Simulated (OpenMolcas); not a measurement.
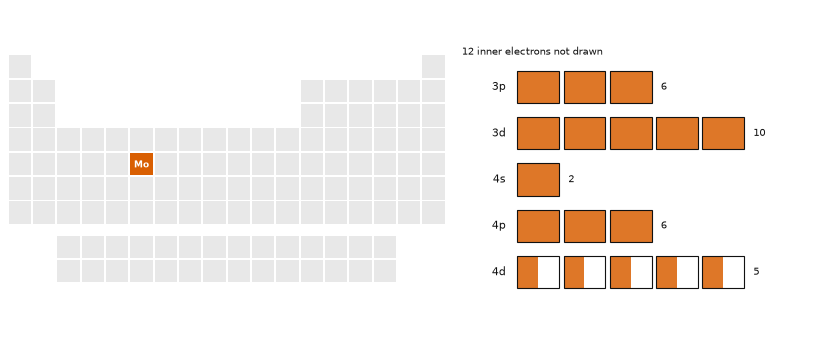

Left, the place of molybdenum in the periodic table; right, the outer shells of the leading configuration of the lowest level: a box for each of the 2l + 1 orbitals, shaded by the share of the shell that is filled, with the electron count at the right.

**Mo⁺: multiconfigurational calculation (part 1 of 2)**

Mo⁺. Computed at this level: state-averaged CASSCF, active space 5 electrons in the shells 4d 5s, basis ANO-R3, X2C scalar Hamiltonian, spin-orbit coupling by RASSI with atomic mean-field integrals (OpenMolcas).

## The input
```
&GATEWAY
Coord
1

Mo 0.0 0.0 0.0
Basis=ANO-R3
Group=XYZ
NoMove
AngMom=0.0 0.0 0.0
AMFI
&SEWARD
&RASSCF
FileOrb=start.orb
Symmetry=1
Spin=6
nActEl=5 0 0
Inactive=9 9
Ras2=6 0
CIRoot=6 6 1
SDav=6
CIMx=300
Iter=120 100
PrWF=0.3
OrbListing=Nothing
MaxOrb=0
Atom
>>> COPY $Project.JobIph JOB001
&RASSCF
FileOrb=start.orb
Symmetry=1
Spin=4
nActEl=5 0 0
Inactive=9 9
Ras2=6 0
CIRoot=84 84 1
SDav=84
CIMx=300
Iter=120 100
PrWF=0.3
OrbListing=Nothing
MaxOrb=0
Atom
CIOnly
>>> COPY $Project.JobIph JOB002
&RASSCF
FileOrb=start.orb
Symmetry=1
Spin=2
nActEl=5 0 0
Inactive=9 9
Ras2=6 0
CIRoot=210 210 1
SDav=210
CIMx=300
Iter=120 100
PrWF=0.3
OrbListing=Nothing
MaxOrb=0
Atom
CIOnly
>>> COPY $Project.JobIph JOB003
&RASSI
NrOfJobIphs=3 6 64 110
1 2 3 4 5 6
1 2 3 4 5 6 7 8 9 10 11 12 13 14 15 16 17 18 19 20 21 22 23 24 25 26 27
28 29 30 31 32 33 34 35 36 37 38 39 40 41 42 43 44 45 46 47 48 49 50 51
52 53 54 55 56 57 58 59 60 61 62 63 64
1 2 3 4 5 6 7 8 9 10 11 12 13 14 15 16 17 18 19 20 21 22 23 24 25 26 27
28 29 30 31 32 33 34 35 36 37 38 39 40 41 42 43 44 45 46 47 48 49 50 51
52 53 54 55 56 57 58 59 60 61 62 63 64 65 66 67 68 69 70 71 72 73 74 75
76 77 78 79 80 81 82 83 84 85 86 87 88 89 90 91 92 93 94 95 96 97 98 99
100 101 102 103 104 105 106 107 108 109 110
IphNames
JOB001
JOB002
JOB003
EJob
SpinOrbit
DIPRint=1.0
SOCoupling=1000.0
Subsets=2
Property=9
'ANGMOM' 1 'ANGMOM' 2 'ANGMOM' 3 'MLTPL  1' 1 'MLTPL  1' 2 'MLTPL  1' 3
'AMFI' 1 'AMFI' 2 'AMFI' 3
SOProperty=3
'ANGMOM' 1 'ANGMOM' 2 'ANGMOM' 3
```

The file start.orb holds starting orbitals from an earlier step. A driver script formed the levels outside the program, from RASSI's spin-orbit matrix and the active-space energies, averaged over the components of each term or state.

Hardware: 1 CPU thread, shared host.

## Log (extracts)
```
--- SEWARD ---
Basis set label: MO.ANO-R...8S6P5D3F2G1H.

      Electronic valence basis set:
      ------------------
      Associated Effective Charge  42.000000 au
      Associated Actual Charge     42.000000 au
      Nuclear Model: Finite nucleus - Gaussian distribution
        Gaussian exponent, Xi/bohr**(-2):  2.14585E+08

      Shell  nPrim  nBasis  Cartesian Spherical Contaminant
         s      23       8        X
         p      16       6        X
         d      12       5                 X
         f       6       3                 X
         g       5       2                 X
         h       3       1                 X
                  Relativistic X2C integrals
                  Atomic mean-field integrals
--- RASSCF ---
Wave function specifications:
      -----------------------------

      Number of closed shell electrons          36
      Number of electrons in active shells       5
      Max number of holes in RAS1 space          0
      Max nr of electrons in RAS3 space          0
      Number of inactive orbitals               18
      Number of active orbitals                  6
      Number of secondary orbitals              77
      Spin quantum number                      2.5
      State symmetry                             1
Orbital specifications:
      -----------------------

      Symmetry species                           1   2
                                                ag  au
      Frozen orbitals                            0   0
      Inactive orbitals                          9   9
      Active orbitals                            6   0
      RAS1 orbitals                              0   0
      RAS2 orbitals                              6   0
      RAS3 orbitals                              0   0
      Secondary orbitals                        36  41
      Deleted orbitals                           0   0
      Number of basis functions                 51  50
      Number of CSFs                             6
      Number of root(s) required                 6
      Iter CI   SX   CI       RASSCF       Energy    max ROT     max BLB   max BLB  Level Ln srch  Step   QN
          iter iter root      energy       change     param      element    value   shift minimum  type update
 Nr of preliminary CI iterations:   1
      Total energies have been shifted. Add                -4000.00 au
        1   1    3    0   -45.95589803    0.00E+00   3.78E-07    7  13 2  3.62E-07   0.26   0.00    SX    NO
        2   1    2    0   -45.95589803   -1.00E-11  -1.01E-07    7  13 2  8.44E-08   0.26   0.00    SX    NO
        3   1    1    0   -45.95589803   -1.36E-12   0.00E+00    7  16 2  3.01E-08   0.26   0.00    SX    NO
        4   1    1    0   -45.95589803    5.91E-12   0.00E+00    7  16 2  3.01E-08   0.26   0.00    SX    NO
      Convergence after  4 iterations
        5   1    1    0   -45.95589803   -4.55E-12   0.00E+00    7  16 2  3.01E-08   0.26   0.00    SX    NO
      Natural orbitals and occupation numbers for root  1
      sym 1:   1.000000   1.000000   1.000000   1.000000   1.000000   0.000000
      Natural orbitals and occupation numbers for root  2
      sym 1:   1.000000   1.000000  -0.000000   1.000000   1.000000   1.000000
      Natural orbitals and occupation numbers for root  3
      sym 1:   1.000000   1.000000   1.000000   1.000000   0.000000   1.000000
::    RASSCF root number  1 Total energy:  -4045.99246917
::    RASSCF root number  2 Total energy:  -4045.94858380
::    RASSCF root number  3 Total energy:  -4045.94858380
::    RASSCF root number  4 Total energy:  -4045.94858380
::    RASSCF root number  5 Total energy:  -4045.94858380
::    RASSCF root number  6 Total energy:  -4045.94858380
--- RASSCF ---
Wave function specifications:
      -----------------------------

      Number of closed shell electrons          36
      Number of electrons in active shells       5
      Max number of holes in RAS1 space          0
      Max nr of electrons in RAS3 space          0
      Number of inactive orbitals               18
      Number of active orbitals                  6
      Number of secondary orbitals              77
      Spin quantum number                      1.5
      State symmetry                             1
Orbital specifications:
      -----------------------

      Symmetry species                           1   2
                                                ag  au
      Frozen orbitals                            0   0
      Inactive orbitals                          9   9
      Active orbitals                            6   0
      RAS1 orbitals                              0   0
      RAS2 orbitals                              6   0
      RAS3 orbitals                              0   0
      Secondary orbitals                        36  41
      Deleted orbitals                           0   0
      Number of basis functions                 51  50
      Number of CSFs                            84
      Number of root(s) required                84
      Iter CI   SX   CI       RASSCF       Energy    max ROT     max BLB   max BLB  Level Ln srch  Step   QN
          iter iter root      energy       change     param      element    value   shift minimum  type update
 Nr of preliminary CI iterations:   1
        1   1    0    0 -4045.83503280    0.00E+00   0.00E+00    9  15 1 -1.70E-02*  0.00   0.00    SX    NO
      Natural orbitals and occupation numbers for root  1
      sym 1:   0.995295   0.979417   0.966087   1.012897   0.963560   0.082743
      Natural orbitals and occupation numbers for root  2
      sym 1:   0.964065   0.980779   1.008214   1.003619   0.952870   0.090453
      Natural orbitals and occupation numbers for root  3
      sym 1:   0.997154   0.972581   0.965849   1.003099   0.998283   0.063033
::    RASSCF root number  1 Total energy:  -4045.89828642
::    RASSCF root number  2 Total energy:  -4045.89828642
::    RASSCF root number  3 Total energy:  -4045.89828642
::    RASSCF root number  4 Total energy:  -4045.89828642
::    RASSCF root number  5 Total energy:  -4045.89828642
::    RASSCF root number  6 Total energy:  -4045.89828642
::    RASSCF root number  7 Total energy:  -4045.89828642
::    RASSCF root number  8 Total energy:  -4045.89828642
::    RASSCF root number  9 Total energy:  -4045.89828642
::    RASSCF root number 10 Total energy:  -4045.89688390
::    RASSCF root number 11 Total energy:  -4045.89688390
::    RASSCF root number 12 Total energy:  -4045.89688390
::    RASSCF root number 13 Total energy:  -4045.89688390
::    RASSCF root number 14 Total energy:  -4045.89688390
::    RASSCF root number 15 Total energy:  -4045.89499830
::    RASSCF root number 16 Total energy:  -4045.89499830
::    RASSCF root number 17 Total energy:  -4045.89499830
::    RASSCF root number 18 Total energy:  -4045.86811102
::    RASSCF root number 19 Total energy:  -4045.86811102
::    RASSCF root number 20 Total energy:  -4045.86811102
::    RASSCF root number 21 Total energy:  -4045.86811102
::    RASSCF root number 22 Total energy:  -4045.86811102
::    RASSCF root number 23 Total energy:  -4045.86811102
::    RASSCF root number 24 Total energy:  -4045.86811102
::    RASSCF root number 25 Total energy:  -4045.86811102
::    RASSCF root number 26 Total energy:  -4045.86811102
::    RASSCF root number 27 Total energy:  -4045.86811102
::    RASSCF root number 28 Total energy:  -4045.86811102
::    RASSCF root number 29 Total energy:  -4045.86594524
::    RASSCF root number 30 Total energy:  -4045.86594524
--- RASSCF ---
Wave function specifications:
      -----------------------------

      Number of closed shell electrons          36
      Number of electrons in active shells       5
      Max number of holes in RAS1 space          0
      Max nr of electrons in RAS3 space          0
      Number of inactive orbitals               18
      Number of active orbitals                  6
      Number of secondary orbitals              77
      Spin quantum number                      0.5
      State symmetry                             1
Orbital specifications:
      -----------------------

      Symmetry species                           1   2
                                                ag  au
      Frozen orbitals                            0   0
      Inactive orbitals                          9   9
      Active orbitals                            6   0
      RAS1 orbitals                              0   0
      RAS2 orbitals                              6   0
      RAS3 orbitals                              0   0
      Secondary orbitals                        36  41
      Deleted orbitals                           0   0
      Number of basis functions                 51  50
      Number of CSFs                           210
      Number of root(s) required               210
      Iter CI   SX   CI       RASSCF       Energy    max ROT     max BLB   max BLB  Level Ln srch  Step   QN
          iter iter root      energy       change     param      element    value   shift minimum  type update
 Nr of preliminary CI iterations:   1
        1   1    0    0 -4045.76251366    0.00E+00   0.00E+00    9  15 1 -2.72E-02*  0.00   0.00    SX    NO
      Natural orbitals and occupation numbers for root  1
      sym 1:   0.969398   0.977582   0.798555   1.002556   0.999821   0.252087
      Natural orbitals and occupation numbers for root  2
      sym 1:   1.003431   1.003081   0.974358   0.972098   0.793580   0.253453
      Natural orbitals and occupation numbers for root  3
      sym 1:   0.800367   0.978326   0.998494   0.968852   1.002359   0.251603
::    RASSCF root number  1 Total energy:  -4045.85132015
::    RASSCF root number  2 Total energy:  -4045.85132015
::    RASSCF root number  3 Total energy:  -4045.85132015
::    RASSCF root number  4 Total energy:  -4045.85132015
::    RASSCF root number  5 Total energy:  -4045.85132015
::    RASSCF root number  6 Total energy:  -4045.85080155
::    RASSCF root number  7 Total energy:  -4045.85080155
::    RASSCF root number  8 Total energy:  -4045.85080155
::    RASSCF root number  9 Total energy:  -4045.85080155
::    RASSCF root number 10 Total energy:  -4045.85080155
::    RASSCF root number 11 Total energy:  -4045.85080155
::    RASSCF root number 12 Total energy:  -4045.85080155
::    RASSCF root number 13 Total energy:  -4045.85080155
::    RASSCF root number 14 Total energy:  -4045.85080155
::    RASSCF root number 15 Total energy:  -4045.85080155
::    RASSCF root number 16 Total energy:  -4045.85080155
::    RASSCF root number 17 Total energy:  -4045.85080155
::    RASSCF root number 18 Total energy:  -4045.85080155
::    RASSCF root number 19 Total energy:  -4045.84722255
::    RASSCF root number 20 Total energy:  -4045.84722255
::    RASSCF root number 21 Total energy:  -4045.84722255
::    RASSCF root number 22 Total energy:  -4045.84722255
::    RASSCF root number 23 Total energy:  -4045.84722255
::    RASSCF root number 24 Total energy:  -4045.84722255
::    RASSCF root number 25 Total energy:  -4045.84722255
::    RASSCF root number 26 Total energy:  -4045.83963708
::    RASSCF root number 27 Total energy:  -4045.83963708
::    RASSCF root number 28 Total energy:  -4045.83963708
::    RASSCF root number 29 Total energy:  -4045.83963708
::    RASSCF root number 30 Total energy:  -4045.83963708
```

(Continued in part 2.) Outcome of the run: converged.

Cost: the OpenMolcas run behind this took 96 s on one thread (processor not recorded).
